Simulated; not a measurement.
# Where the states of MoS₂ lie

MoS₂, trigonal, space group R3m (No. 160), a = 3.160 Å and c = 18.450 Å. An LDA+U calculation by the program (a plane-wave cutoff of 420 eV and 10 × 10 × 10 k-points); the density of states was taken on 18 × 18 × 18 k-points. An effective U acts on Mo d (4.4 eV). Zero is the top of the valence band.

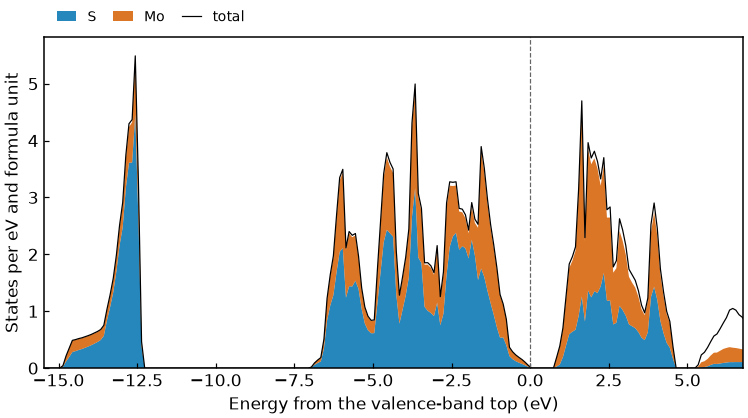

The uppermost 1 eV of the filled states is a mix of Mo 4d (51 %) and S 3p (45 %). A gap of 0.9 eV follows; the lowest empty states (up to 1.5 eV above the edge) are mostly Mo 4d (62 %) with S 3p (32 %). On a band path, which meets the edges better than this mesh, the gap is 0.8 eV. The tallest filled peak in the plot stands near −12.6 eV and is mainly S 3s (80 %) with Mo 4d (16 %). The filled states in the plot form two groups, 5.4 eV from each other: 14 electrons per formula unit between −7.0 and 0.0 eV (S 3p leads) and 4 electrons per formula unit between −14.9 and −12.4 eV (S 3s leads).

Cost of the run (SCF, bands and DOS, LDA+U, MoS2, 3 atoms, k-mesh 10×10×10, cutoff 420 eV, dense mesh 18×18×18): 40 s of wall time on 2 threads of Arm Neoverse V1, shared host.
